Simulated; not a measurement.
# Electron bands of BiBrO

BiBrO, tetragonal, space group P4/nmm (No. 129), a = 3.883 Å and c = 7.889 Å. These bands were calculated with the LDA functional (a plane-wave cutoff of 420 eV and 6 × 6 × 4 k-points). Dots are the computed points. Zero is the top of the valence band.

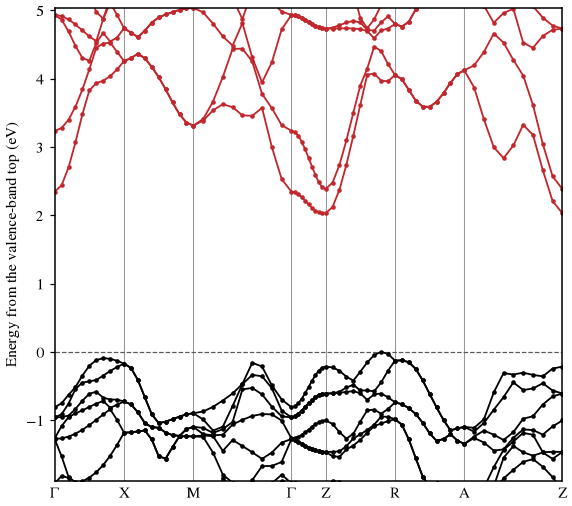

## Exercises

1. Where on the path is the highest filled state?
2. Where does the lowest empty state lie?
3. Is the gap on this path direct, and how large is it?

## Answers

1. Between R and Z (about 20 % of the way from R).
2. At Z.
3. Indirect, 2.03 eV; the smallest vertical gap is 2.24 eV.

LDA as a rule gives too small a gap, so the measured one is probably larger. The run leaves out spin–orbit coupling, which for Bi splits and shifts bands noticeably.

The run (SCF and bands, LDA, BiBrO, 6 atoms, k-mesh 6×6×4, cutoff 420 eV) took 11 s on 1 × NVIDIA H100 80GB HBM3 (shared by up to 6 runs) with 3 threads of AMD EPYC 7R13 (Zen 3), shared host.
